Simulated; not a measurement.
# Vibrational modes of KCrO₂

KCrO₂ in the trigonal space group R3̄m. Drawn are two of the zone-centre modes. The arrows give direction and relative size of each atom's displacement. Modes computed with PBEsol+U by linear response (a plane-wave cutoff of 420 eV and 9 × 9 × 9 k-points), at the computed lattice constants.

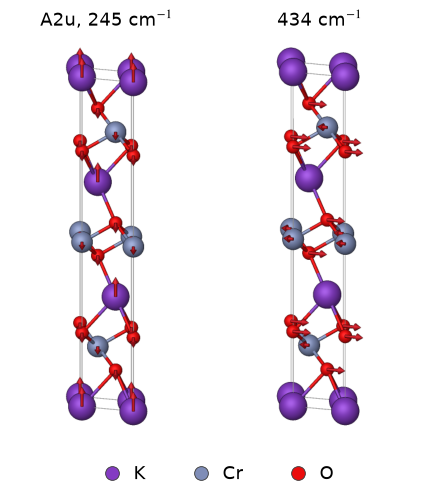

The A2u mode at 245 cm⁻¹: K has 68 % of the kinetic energy. It absorbs infrared light. The mode at 434 cm⁻¹ is twofold, so the motion can also point elsewhere; in it O has 66 % of the kinetic energy. The electric field that a polar vibration sets up near the zone centre splits off a longitudinal mode at a higher frequency, which isn't drawn here.

The run is spin-polarised and ferromagnetic; other magnetic orders weren't compared here.

The run (DFPT phonons, PBEsol+U, spin-polarised, KCrO2, 4 atoms, k-mesh 9×9×9, cutoff 420 eV) took 4.2 min on 2 threads of Intel Xeon Platinum 8559C (Emerald Rapids), shared host.
